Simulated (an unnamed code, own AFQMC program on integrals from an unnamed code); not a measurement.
# TiC (singlet): quantum Monte Carlo beside coupled cluster at distance Ti1–C2 = 3.497 Å, def2-SVP, part 2 of 2

unnamed code, Gaussian basis, and an in-house AFQMC program on its integrals; all values are calculated; def2-SVP, frozen cores. The steps go on from the part before.

**9. Phaseless AFQMC, CISD trial on RHF**

It reads the integrals that the CCSD(T) run on this determinant wrote.

The run is started by

```sh
$ afqmc ham --method phaseless --trial cisd --walkers 60 --populations 1 --least-time 40 --time-step 0.005 --steps-per-block 50 --equilibration-blocks 40 --max-blocks 300 --target-error 0.00068 --factor-cut 1e-05 --seed 2745 --release-times 0.24,0.6,1.2,2,3,4.2 --release-step 0.04 --release-every 4 --taylor-order 6
```

The log of the run:

```text
orbitals 35  electrons 4 4  factors 266 of 494
reference energy -885.75609956 Eh
Error: the cluster equations did not converge
```

Hardware: 1 thread of Intel Xeon 6975P-C (Granite Rapids), shared host.

No energy. The run doesn't count as converged. Caveats: other amplitudes.

**10. UHF**

Input file in.yaml:

```yaml
crystal:
  periodic: [false, false, false]
  atoms:
    - {symbol: Ti, position_ang: [0.000000, 0.000000, 0.000000]}
    - {symbol: C, position_ang: [0.000000, 0.000000, 3.497000]}
basis:
  gaussian: {orbitals: def2-SVP}
magnetization: {spin_polarized: true, initial_magnetization: 0}
hamiltonian: {xc: hf}
output: {orbitals: {seedname: orbitals}}
```

The run is started by

```sh
$ dft run in.yaml --threads 1 --pin off --events-out ev --progress --plain --max-ram 1382MiB
```

The log of the run, shortened:

```text
Functional definition: HF
  name "HF"
  cite "Fock, Z. Phys. 61, 126 (1930) doi:10.1007/BF01340294"
  parent pbe
[...]
494 factors; integrals over basis functions are off by at most 3.0e-4 eV
[...]
mean field -24107.59493274 eV, -885.9377730635 hartree, gradient 2.2e-6 eV, S^2 2.483946; 25 other end points of the search recorded, 0 dependent functions left out
reference -24107.59493274 eV, -885.9377730635 hartree; 14, 14 occupied and 31, 31 virtual orbitals, 494 factors
Total energy: -24107.59493274 eV, -885.9377730635 hartree
```

It took 10 s on 1 thread of Intel Xeon 6975P-C (Granite Rapids), shared host.

From the report: ⟨S²⟩ of the determinant 2.484 (pure singlet: 0.00). The determinant is far from a pure spin state, so its energy mixes those of several spin states (harmless only where they are near-degenerate, as at dissociation).

**11. CCSD(T) on UHF**

in.yaml, as its differences from that of step 10:

```diff
@@ -8,3 +8,2 @@
 magnetization: {spin_polarized: true, initial_magnetization: 0}
-hamiltonian: {xc: hf}
-output: {orbitals: {seedname: orbitals}}
+correlation: {method: ccsd_t, electrons: outside_noble_gas, hamiltonian_folder: ham}
```

The command is unchanged.

The log of the run, shortened:

```text
Functional definition: HF
  name "HF"
  cite "Fock, Z. Phys. 61, 126 (1930) doi:10.1007/BF01340294"
  parent pbe
[...]
494 factors; integrals over basis functions are off by at most 3.0e-4 eV
[...]
mean field -24107.59493274 eV, -885.9377730635 hartree, gradient 2.2e-6 eV, S^2 2.483945; 66 other end points of the search recorded, 0 dependent functions left out
determinant -24107.59493274 eV, -885.9377730635 hartree, with singles and doubles -24110.56451877 eV, -886.0469033372 hartree
determinant -24107.59223784 eV, -885.9376740278 hartree, with singles and doubles -24110.56556742 eV, -886.0469418743 hartree
determinant -24107.58437288 eV, -885.9373849956 hartree, with singles and doubles -24110.56995395 eV, -886.0471030762 hartree
determinant -24107.36238494 eV, -885.9292270893 hartree, with singles and doubles -24110.40543391 eV, -886.0410570764 hartree
[...]
determinant -24107.22373034 eV, -885.9241316269 hartree, with singles and doubles -24110.48154813 eV, -886.0438542224 hartree
determinant -24107.05679588 eV, -885.9179968985 hartree, with singles and doubles -24110.30998824 eV, -886.0375495128 hartree
determinant -24107.05653265 eV, -885.9179872250 hartree, with singles and doubles -24110.30627063 eV, -886.0374128932 hartree
determinant -24107.05196244 eV, -885.9178192728 hartree, with singles and doubles -24110.30282300 eV, -886.0372861950 hartree
[...]
10 core orbitals not correlated: weight in the atoms' cores, before any rotation towards them, 1.000 or more for the frozen orbitals, at most 0.000 for the correlated occupied ones
reference -24107.58437285 eV, -885.9373849947 hartree; 4, 4 occupied and 31, 31 virtual orbitals, 494 factors
second order -2.13572937 eV of doubles, -0.00000000 eV of singles
cycle   1  -2.99893595 eV  change    1.8e-6 eV  update   4.7e-6
perturbative correction -0.08574789 eV, -0.0031511768 hartree
Total energy: -24110.66905668 eV, -886.0507450347 hartree
```

It took 48 s on 1 thread of Intel Xeon 6975P-C (Granite Rapids), shared host.

From the report: ⟨S²⟩ of the determinant 2.446 (pure singlet: 0.00); correlation -3.0847 eV; T1 0.061; largest double amplitude 0.12. The determinant is far from a pure spin state, so its energy mixes those of several spin states (harmless only where they are near-degenerate, as at dissociation).

This run also writes the integrals to the folder ham.

**12. CCSDT(Q) on UHF**

in.yaml, as its differences from that of step 11:

```diff
@@ -8,2 +8,2 @@
 magnetization: {spin_polarized: true, initial_magnetization: 0}
-correlation: {method: ccsd_t, electrons: outside_noble_gas, hamiltonian_folder: ham}
+correlation: {method: ccsdt_q, electrons: outside_noble_gas}
```

Same command.

The log of the run, shortened:

```text
Functional definition: HF
  name "HF"
  cite "Fock, Z. Phys. 61, 126 (1930) doi:10.1007/BF01340294"
  parent pbe
[...]
823 factors; integrals over basis functions are off by at most 1.2e-7 eV
[...]
mean field -24107.59502533 eV, -885.9377764661 hartree, gradient 1.9e-9 eV, S^2 2.484020; 64 other end points of the search recorded, 0 dependent functions left out
determinant -24107.59502533 eV, -885.9377764661 hartree, with singles and doubles -24110.56470097 eV, -886.0469100330 hartree
determinant -24107.59233001 eV, -885.9376774150 hartree, with singles and doubles -24110.56575051 eV, -886.0469486026 hartree
determinant -24107.58446364 eV, -885.9373883311 hartree, with singles and doubles -24110.57013860 eV, -886.0471098621 hartree
determinant -24107.36235028 eV, -885.9292258157 hartree, with singles and doubles -24110.40590008 eV, -886.0410742079 hartree
[...]
determinant -24107.05684636 eV, -885.9179987536 hartree, with singles and doubles -24110.31017238 eV, -886.0375562798 hartree
determinant -24107.05658198 eV, -885.9179890379 hartree, with singles and doubles -24110.30645018 eV, -886.0374194913 hartree
determinant -24107.05201106 eV, -885.9178210598 hartree, with singles and doubles -24110.30302779 eV, -886.0372937210 hartree
[...]
10 core orbitals not correlated: weight in the atoms' cores, before any rotation towards them, 1.000 or more for the frozen orbitals, at most 0.000 for the correlated occupied ones
reference -24107.58446364 eV, -885.9373883311 hartree; 4, 4 occupied and 31, 31 virtual orbitals, 823 factors
second order -2.13576891 eV of doubles, -0.00000000 eV of singles
cycle   1  -2.61583242 eV  change   -4.8e-1 eV  update   8.0e-2
[...]
cycle  44  -3.12822335 eV  change   -1.2e-7 eV  update   8.4e-7
perturbative correction -0.00556904 eV, -0.0002046586 hartree
Total energy: -24110.71825603 eV, -886.0525530775 hartree
```

It took 82 s on 1 thread of Intel Xeon 6975P-C (Granite Rapids), shared host; peak memory 0.25 GiB.

From the report: ⟨S²⟩ of the determinant 2.446 (pure singlet: 0.00); correlation -3.1338 eV; T1 0.073; largest double amplitude 0.15. The determinant is far from a pure spin state, so its energy mixes those of several spin states (harmless only where they are near-degenerate, as at dissociation).

**13. Phaseless AFQMC, CISD trial on UHF**

It reads the integrals that the CCSD(T) run on this determinant wrote.

The run is started by

```sh
$ afqmc ham --method phaseless --trial cisd --walkers 60 --populations 1 --least-time 40 --time-step 0.005 --steps-per-block 50 --equilibration-blocks 40 --max-blocks 300 --target-error 0.00068 --factor-cut 1e-05 --start spin_pure --seed 2745 --release-times 0.24,0.6,1.2,2,3,4.2 --release-step 0.04 --release-every 4 --taylor-order 6
```

The log of the run:

```text
orbitals 35  electrons 4 4  factors 266 of 494
reference energy -885.93738499 Eh
CCSD correlation -0.11020873 Eh in 24 cycles, weight of the determinant in the CISD state 0.8348
energy of the start -886.038030 Eh
 block  time / (1/Eh)  mean weight  energy / Eh
     1     0.250  1.0010  -886.041666
     2     0.500  1.0002  -886.045541
     3     0.750  1.0012  -886.047668
     4     1.000  0.9996  -886.048499
     5     1.250  1.0022  -886.049194
     6     1.500  1.0007  -886.048474
     7     1.750  0.9998  -886.049976
     8     2.000  1.0002  -886.051328
     9     2.250  0.9995  -886.050317
    10     2.500  1.0006  -886.047994
    11     2.750  0.9989  -886.048836
    16     4.000  1.0000  -886.056085
    21     5.250  0.9997  -886.052357
    26     6.500  1.0015  -886.054779
    31     7.750  0.9980  -886.053371
    36     9.000  0.9992  -886.048072
    41    10.250  1.0012  -886.053673
    46    11.500  1.0008  -886.049211
    51    12.750  0.9988  -886.052080
    56    14.000  0.9977  -886.049101
    61    15.250  1.0005  -886.050701
    66    16.500  0.9984  -886.048981
    71    17.750  0.9995  -886.050183
    76    19.000  1.0001  -886.054731
    81    20.250  1.0017  -886.050687
    86    21.500  1.0050  -886.050488
    91    22.750  0.9973  -886.057116
    96    24.000  1.0011  -886.057158
   101    25.250  1.0014  -886.045746
   106    26.500  1.0041  -886.053271
   111    27.750  0.9975  -886.066816
   116    29.000  1.0007  -886.051858
   121    30.250  0.9976  -886.043811
   126    31.500  0.9994  -886.049162
   131    32.750  1.0025  -886.053837
   136    34.000  0.9985  -886.054182
   141    35.250  1.0006  -886.052869
   146    36.500  1.0002  -886.050658
   151    37.750  1.0036  -886.049501
   156    39.000  0.9985  -886.039919
   161    40.250  1.0014  -886.054634
   166    41.500  1.0022  -886.043958
   171    42.750  1.0013  -886.045991
   176    44.000  1.0019  -886.051335
   181    45.250  1.0020  -886.048777
   186    46.500  0.9989  -886.051249
   191    47.750  1.0025  -886.044427
   196    49.000  0.9982  -886.045758
blocks merged  error / Eh  count
     1  0.000287  160
     2  0.000368  80
     4  0.000436  40
     8  0.000501  20
    16  0.000569  10
released: time / (1/Eh)  energy / Eh  error  mean overlap
  0.24  -886.051558  0.000596  0.9945
  0.60  -886.052140  0.000816  0.9993
  1.20  -886.053733  0.000775  0.9868
  2.00  -886.053039  0.000933  1.0264
  3.00  -886.050154  0.001650  1.0172
  4.20  -886.057521  0.004341  0.8281
energy -886.050846 +/- 0.000501 Eh
```

Hardware: 1 thread of Intel Xeon 6975P-C (Granite Rapids), shared host.

Energy -24110.6718 ± 0.0136 eV. Caveats: constraint bias not in the error.

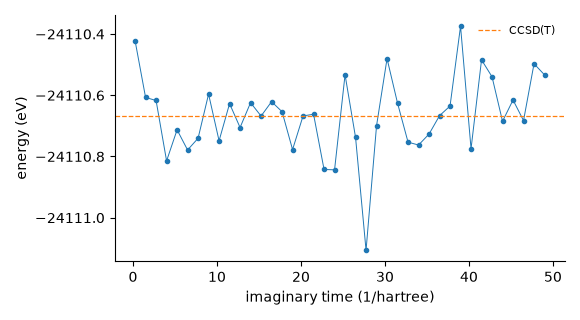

Block energies along the walk.

**14. All levels side by side**

On the UHF determinant, counted from CCSDT(Q) (a yardstick, not exact):

| level | energy (eV) | from CCSDT(Q) (kJ/mol) | statistical error (kJ/mol) |
| --- | --- | --- | --- |
| HF | -24107.5844 | +302.4 |  |
| MP2 | -24109.7201 | +96.3 |  |
| CCSD | -24110.5833 | +13.0 |  |
| CCSD(T) | -24110.6691 | +4.7 |  |
| CCSDT(Q) | -24110.7183 | 0.0 |  |
| Phaseless AFQMC, CISD trial, step 0.005, 60 walkers | -24110.6718 | +4.5 | 1.3 |

The functionals' totals stand on their own zeros and serve differences with other points: PBE -24130.445 eV; r2SCAN -24136.797 eV; PBE0 -24131.511 eV; B3LYP -24138.901 eV; wB97M-V -24136.464 eV; B2PLYP -24130.525 eV.

**15. Summary of results**

What follows sums up all 2 parts.

| quantity | value |
| --- | --- |
| CCSD(T) on UHF from CCSDT(Q) | +4.7 kJ/mol |
| Phaseless AFQMC, CISD trial on UHF from CCSDT(Q) | +4.5 ± 1.3 kJ/mol |

In words: On UHF the phaseless walk with the CISD trial lies +4.5 kJ/mol from CCSDT(Q), 3 times its error bar. Error bars are statistical and leave out the constraint, the time step and what remains of the start.
